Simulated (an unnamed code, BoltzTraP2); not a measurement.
# Carriers in ZnBr2

Aim: where do the bands of ZnBr2 have their extrema, how heavy are electrons and holes, and what Seebeck coefficient follows?

Calculated with the unnamed code; DFT PBEsol, scalar-relativistic, plane waves, PAW.

## (1) Set-up

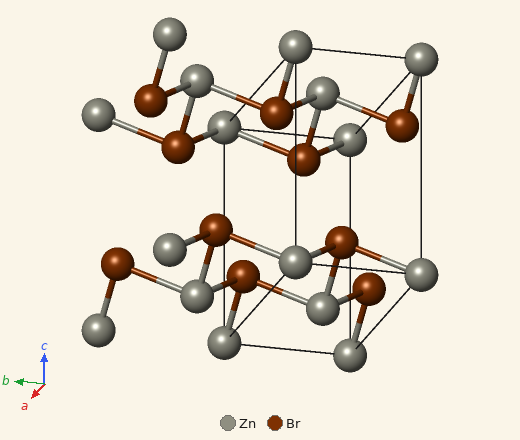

The cell as given, from a free direction (zinc grey, bromine brown). 1×2×1 cells are drawn. This picture shows the conventional cell, with its axes. Some periodic images of atoms are drawn too.

## (2) A first look on a coarse mesh

A cheap first run: it tells metal from semiconductor and sets the mesh and the occupations of what follows.

File input.yaml:

```yaml
crystal:
  lattice:
    - [3.16047, -2.140532, 0.0]
    - [3.16047, 2.140532, 0.0]
    - [-1.24067, 0.0, 6.955843]
  atoms:
    - { symbol: Zn, position: [0.0, 0.0, 0.0] }
    - { symbol: Br, position: [0.266613, 0.266613, 0.791603] }
    - { symbol: Br, position: [0.733387, 0.733387, 0.208397] }
kpoints:
  mp_grid: { grid: [6, 6, 4] }
hamiltonian:
  xc: pbesol
scf:
  occupations: { method: gaussian, width: 0.1 }
output:
  forces: true
  stress: true
  eigenvalues: true
```

The run is started by

```console
$ dft run input.yaml --threads 2 --pin off --max-ram 5120MiB --backend cpu --events-out ev --progress --plain --runs-dir out
```

Numbers of over 12 decimals in the logs are rounded to 6 here.

The log of the run:

```text
Engine: dft, aarch64-unknown-linux-gnu
Pseudopotentials: kind: paw
Pseudopotential: Zn, paw, valence charge 12, recommended cutoff 420 eV (normal), Zn.paw
Pseudopotential: Br, paw, valence charge 7, recommended cutoff 420 eV (normal), Br.paw
Functional definition: PBEsol
  exchange = pbesol_x
  correlation = pbesol_c
Crystal: 3 atoms, lattice volume = 94.114 Å³
Basis set: ecut = 420 eV, 1853 PW (Γ), exchange–correlation on 54×54×96 points (8 copies of the dense FFT grid, shifted against one another)
Bands: 17, of which v1, the nominal top of the filled ones, is band 13 counted from 1 (12 counted from 0)
Symmetry: 4 space group operations
Space group: C2/m (ITA 12), of the structure as read, at distance tolerance 4.5e-5 Å
k-points: 47 of 144
Non-local potential: Zn, projectors of the file, l = 0: 2, l = 1: 2, l = 2: 3, l = 3: 1
Non-local potential: Br, projectors of the file, l = 0: 2, l = 1: 2, l = 2: 2
PAW form: soft (Blöchl's): semilocal exchange-correlation on the pseudo side does not see the compensation charge
PAW frozen core: Zn, regenerated for the run's functional, and the local potential with it (the file was generated under x = pbe(κ = 0.804, μ = 0.219515), c = pbe(β = 0.066725))
PAW frozen core: Br, regenerated for the run's functional, and the local potential with it (the file was generated under x = pbe(κ = 0.804, μ = 0.219515), c = pbe(β = 0.066725))
PAW one-centre angular grid: Zn, 590 points (default); XC on 64 Gauss nodes
PAW one-centre angular grid: Br, 110 points (default); XC on 64 Gauss nodes
Initial density: superposition of atomic densities (neutral atoms: chi_scale 0, normalization atom), corrected by the library's trained network
Initial wavefunctions: pseudopotential atomic-orbital guess
Functional: x = pbesol(κ = 0.804, μ = 0.123457), c = pbesol(β = 0.046)
SCF iter   1: F=—  HF=-8756.120524 eV  |F-HF|=—  |Δ(HF+E_count)|=         —  Δρ=2.98e-3  dr2=8.51e-3  ethr=1.77e-3  ⟨swp⟩=5.7  Hψ=4421  notcnv=0
preconditioner: auto → Resta (q_TF=auto, 2.202 Å⁻¹)  ε∞=4.0  [insulator: Δε(μ)=3.038 eV  Ē_g=11.299 eV  σ=0.100 eV  W_gap=1.00  n_scr=20 (ndim 8)  ℏωp=19.5 eV  f_vac=0.189  D(μ)=0.00/eV (n_scr^D=0)  ε∞_Penn≈4.0]
SCF iter   2: F=—  HF=-8756.118637 eV  |F-HF|=—  |Δ(HF+E_count)|=   1.89e-3  Δρ=1.12e-3  dr2=2.01e-3  ethr=3.27e-5  ⟨swp⟩=2.6  Hψ=1898  notcnv=0
SCF iter   3: F=—  HF=-8756.118424 eV  |F-HF|=—  |Δ(HF+E_count)|=   2.13e-4  Δρ=9.04e-4  dr2=4.82e-4  ethr=7.71e-6  ⟨swp⟩=2.0  Hψ=1314  notcnv=0
SCF iter   4: F=—  HF=-8756.118288 eV  |F-HF|=—  |Δ(HF+E_count)|=   1.36e-4  Δρ=2.12e-4  dr2=3.44e-5  ethr=1.85e-6  ⟨swp⟩=2.4  Hψ=1278  notcnv=0
SCF iter   5: F=—  HF=-8756.118311 eV  |F-HF|=—  |Δ(HF+E_count)|=   2.27e-5  Δρ=6.06e-5  dr2=6.92e-6  ethr=1.32e-7  ⟨swp⟩=2.3  Hψ=1348  notcnv=0
SCF iter   6: F=—  HF=-8756.118311 eV  |F-HF|=—  |Δ(HF+E_count)|=   1.12e-7  Δρ=1.95e-5  dr2=2.86e-7  ethr=2.66e-8  ⟨swp⟩=2.7  Hψ=1319  notcnv=0
SCF iter   7: F=-8756.118311 eV  HF=-8756.118311 eV  |F-HF|=1.55e-8  |Δ(HF+E_count)|=   4.61e-7  Δρ=2.83e-6  dr2=9.71e-9  ethr=3.85e-10  ⟨swp⟩=6.1  Hψ=4177  notcnv=0
SCF 1 converged in 7 iterations: F = -8756.118311 eV  dr2 = 9.71e-9
  greatest PAW one-centre occupation: 0.989 electrons in one spin orbital (limit 2), on the Zn atom at site 0 (counted from 0), in its partial waves of l = 2
SCF converged after 7 iterations
Free energy (F): -8756.118311 eV
Harris-Foulkes:  -8756.118311 eV  (|F-HF|=1.55e-8)
Internal energy: -8756.118311 eV  (E = F + TS)
E sigma→0 (E₀):  -8756.118311 eV
Fermi energy:    2.902369 eV
--- Per-component energies (eV) ---
  E_band       = -90.421977
  E_kinetic    = 395.306768
  E_local      = -3183.552179  (includes V_loc(G=0)·N_el)
  E_nonlocal   = 760.215135
  E_hartree    = 1310.325160
  E_xc         = -655.977420
  E_vxc        = -256.657594  (∫ρ·V_xc dr)
  E_paw        = -6200.700971  (= ΣΔE_a)
  E_vpaw       = -426.386695  (= ΣTr[D̂ρ^β])
  E_aug_tail   = -0.000369  (compensation charges beyond the density's cutoff)
  E_ewald      = -1182.716332
  E_core_change = 0.981896  (= ΣΔE_core)
  E_smearing   = -0.000000  (= −TS)
  E_closure    = -0.000000  (closes the sum)
  Σ components = -8756.118311   (vs F -8756.118311, Δ=0.00e0)
--- Forces (eV/Å), atoms counted from 1 ---
  atom   1  Zn     0.00000000     0.00000000     0.00000000
  atom   2  Br    -0.05733249     0.00000000     0.21435567
  atom   3  Br     0.05733249     0.00000000    -0.21435567
  max |Σ_I F_I| component: 0.00e0 eV/Å
--- Stress (GPa, compression-positive) ---
       -2.184184       0.000000       0.278837
        0.000000      -3.247684       0.000000
        0.278838       0.000000      -1.186484
  P = ⅓ Tr σ = -2.2061 GPa (-22.061 kbar)
--- Band table (eV; the first three rows and the last of 47) ---
  k-point 0: bands = [... 9 lower, 0.9210, 1.1122, 1.2571, 1.2857, 4.4341, 6.3858, 7.8586, 9.7352]
  k-point 1: bands = [... 9 lower, 0.9356, 1.0947, 1.1299, 1.2855, 4.7552, 6.3995, 7.8745, 9.3921]
  k-point 2: bands = [... 9 lower, 0.9543, 1.0431, 1.0731, 1.2883, 5.0822, 6.4026, 7.8908, 9.1029]
  k-point 46: bands = [... 9 lower, -0.6331, -0.0522, 0.7248, 0.9171, 4.8267, 7.2901, 9.2531, 9.3805]
```

The job ended after 1.8 s (2 threads of Arm Neoverse V2, shared host; peak memory 0.36 GiB).

In the SCF lines HF is the Harris–Foulkes energy and dr2 the Hartree energy of the density residual, in eV; the loop may stop once dr2 is under the threshold and the program's other checks hold. Hψ counts applications of the Hamiltonian.

This step gave:

* free energy: -8756.1183 eV
* pressure: -2.206 GPa
* energy per atom: -2918.7061 eV
* volume per atom: 31.37 Å³
* VBM k: 0, -0.5, -0.5
* CBM k: 0, 0, 0
* gap on the ground-state mesh: 3.066 eV
* direct gap on the ground-state mesh: 3.148 eV

Force by atom:

```
atom  x (eV/Å)  y (eV/Å)  z (eV/Å)   size
 Zn1     0.000     0.000     0.000  0.000
 Br2    -0.057     0.000     0.214  0.222
 Br3     0.057     0.000    -0.214  0.222
```

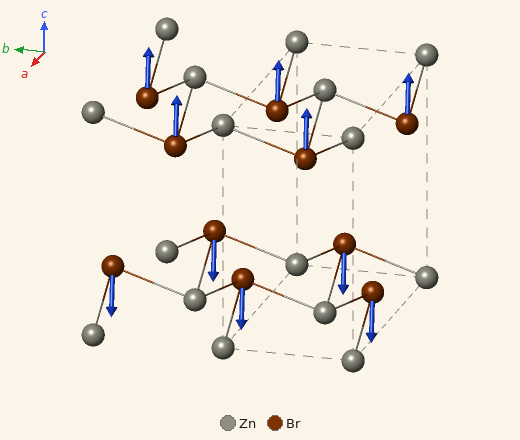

Force as arrows, the longest 0.222 eV/Å. 1×2×1 conventional cells are drawn. Some periodic images of atoms are drawn too.

The cell starts stretched (-2.2 GPa), and the mesh shows a gap of 3.07 eV.

[end of part 1 of 4]

[Launcher and loader lines and one remark on files are left out of these logs.]

[Logs are printed without paths, hosts, clocks, repeated set-up lines and the standing remarks that a program may print on its own settings, such as how far it seeks lower states.]

[Hosts, paths, dates, database ids (printed as entryN), source tags and the programs' standing remarks are cut or masked in the printed files.]
